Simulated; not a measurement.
# BPO₄: the ¹⁷O central transition at 9.4 and 18.8 T

BPO₄, tetragonal, space group I4̄ (No. 82). The field gradients at the nuclei come from an LDA calculation by the program. ¹⁷O has spin 5/2. Drawn is its central transition under fast spinning, to second order in the quadrupolar coupling, with 3.5 ppm of broadening; dotted lines mark the isotropic shift.

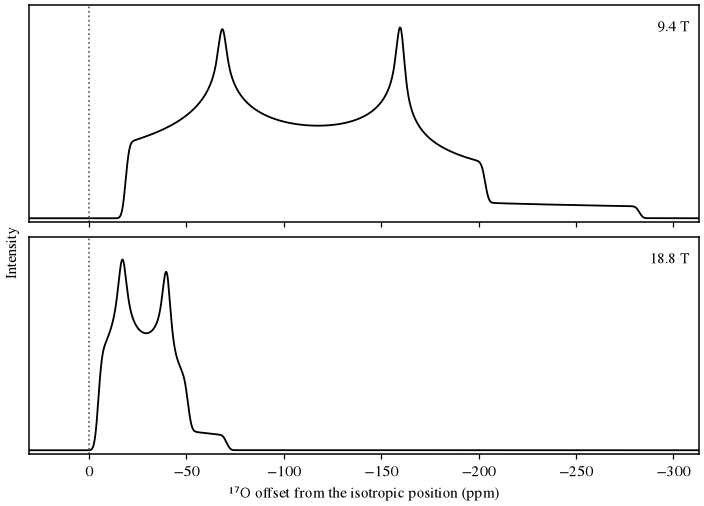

| site | neighbours | atoms in the computed cell | C_Q (MHz) | η |
| --- | --- | --- | --- | --- |
| O | the bridge B–O–P (angle 132°) | 4 | 7.39 | 0.31 |

The steps and horns of the line aren't separate sites; they belong to crystallites turned differently against the field. The second-order effect pulls the line to the right of its isotropic position, the centre of gravity of O by 114.8 ppm at 9.4 T and by 28.7 ppm at 18.8 T. In ppm it falls with the square of the field, so the width shrinks by the same factor, 4.0.

Cost of the run (SCF and fields at the nuclei, LDA, BPO4, 6 atoms, k-mesh 6×6×6, cutoff 420 eV): 2.2 s of wall time on 2 threads of Arm Neoverse V2, shared host.
